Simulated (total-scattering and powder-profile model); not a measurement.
# Peak widths in the powder pattern of LiHg₃: size and strain

LiHg₃ in the cubic space group Pm3̄m, a = 4.427 Å (computed by DFT). The lines were simulated for X-rays of 0.4959 Å with everything equal but the crystallites: large ones, ones of 20 nm and 12 nm, and ones with a microstrain of 0.1 %. The left panel shows the shape that the simulation gives one line, without its neighbours; the right one shows the widths of all lines.

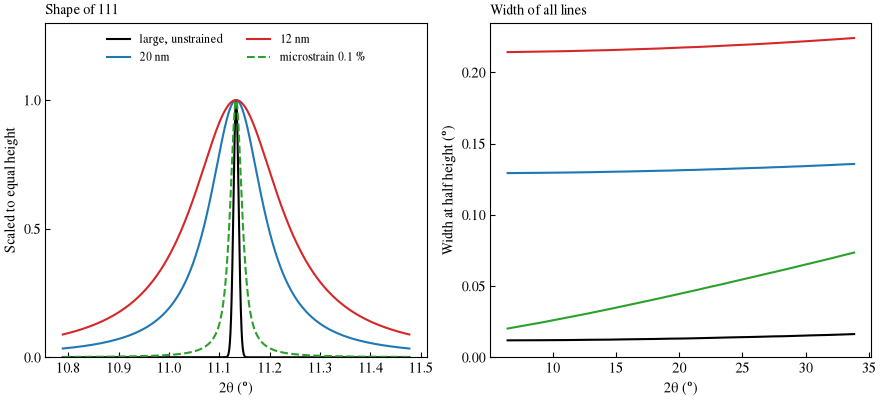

(111) at 11.1° is 0.012° wide for large, unstrained crystallites, which is the instrument's share, and 0.215° for crystallites of 12 nm. Scherrer's formula D = 0.9λ/(β cos θ), with the difference of 0.203° as β, gives 12.7 nm, close to the 12 nm put in. Microstrain, a spread of the lattice constants, broadens lines by 4ε tan θ and so acts most at high angles (0.020° to 0.073° wide over this range at 0.1 %), while the size broadens them by 1/cos θ, nearly evenly at low angles. That difference tells the two apart. Whether LiHg₃ takes this structure at room conditions isn't tested here.
